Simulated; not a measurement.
System: Si13Ge2 (cell with a defect).

Input file:

```
crystal:
  lattice:
    - [-5.5004980758, 5.5004980758, 0.0]
    - [0.0, 5.5004980758, -5.5004980758]
    - [-5.5004980758, 0.0, -5.5004980758]
  atoms:
    - { symbol: Si, position: [0.1264522033, 0.1264522033, 0.6206433901] }
    - { symbol: Si, position: [0.0, 0.5, 0.0] }
    - { symbol: Si, position: [0.5, 0.0, 0.5] }
    - { symbol: Si, position: [0.0, 0.5, 0.5] }
    - { symbol: Si, position: [0.5, 0.0, 0.0] }
    - { symbol: Si, position: [0.0, 0.0, 0.5] }
    - { symbol: Si, position: [0.4877244267, 0.4877244267, 0.0248397253] }
    - { symbol: Si, position: [0.6264522033, 0.6264522033, 0.6264522033] }
    - { symbol: Si, position: [0.1264522033, 0.1264522033, 0.1264522033] }
    - { symbol: Si, position: [0.6264522033, 0.1206433901, 0.6264522033] }
    - { symbol: Si, position: [0.1264522033, 0.6206433901, 0.1264522033] }
    - { symbol: Si, position: [0.1206433901, 0.6264522033, 0.6264522033] }
    - { symbol: Si, position: [0.6206433901, 0.1264522033, 0.1264522033] }
    - { symbol: Ge, position: [0.0, 0.0, 0.0] }
    - { symbol: Ge, position: [0.5, 0.5, 0.5] }
basis:
  ecutwfc: 420
kpoints:
  mp_grid: { grid: [4, 4, 4] }
hamiltonian:
  xc: pbe
  pseudopotentials: { kind: paw, paw: { folder: soft_1 } }
scf:
  occupations: { method: gaussian, width: 0.05 }
output:
  forces: true
  stress: true
  eigenvalues: true
  write_density: true
  write_potential: true
  elf: true
  volumetric_format: npy
```

Launched as:

```sh
dft run input.yaml --threads 4 --pin off --max-ram 8192MiB --backend cpu --events-out ev --progress --plain --runs-dir out
```

A point of a scan over the structure, not its minimum; changed on purpose from its base cell (Si vacancy; atom 7 moved 0.000 of the way to it and -0.167 A across, host rigid); not relaxed (largest force 1.6 eV/Å); PAW files of the earlier set (soft_1).

Level of theory: DFT PBE, scalar-relativistic, plane waves, PAW.

Predict the valence pseudo-density and electron localisation function between the atoms.

Si–Ge (2.41 Å): ρ is about 0.52 e/Å³ halfway; the ELF peaks at about 0.90 between the atoms.
Si–Si (2.37 Å): ρ at the midpoint is about 0.56 e/Å³; the ELF peaks at about 0.95 between the atoms.
Si–Si (2.53 Å): ρ is about 0.44 e/Å³ halfway; the ELF peaks at about 0.95 between the atoms.

Does the calculation make it a metal, or give it a gap?

It is gapless in this calculation (a metal or semimetal).

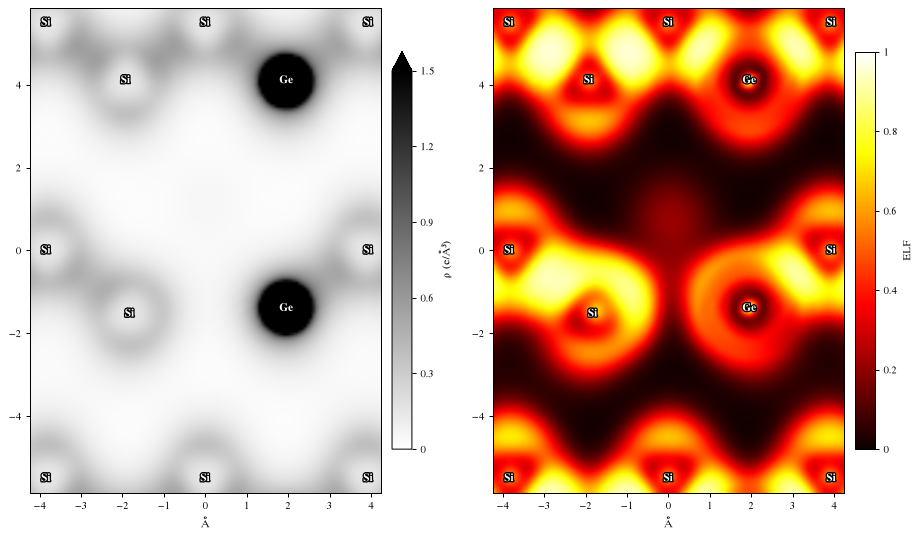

Computed valence pseudo-density and electron localisation function on the (11̄0) plane of the calculation cell, in this order. 

In a PAW calculation such maps are meaningful between the atoms, not at the nuclei.

Cost: a run of the PBE single point behind this (15 atoms in its input) took 18 s on 4 threads of Arm Neoverse V1, with a peak memory of 0.93 GiB. The machine was shared, so the time is rough. The program was a development build.
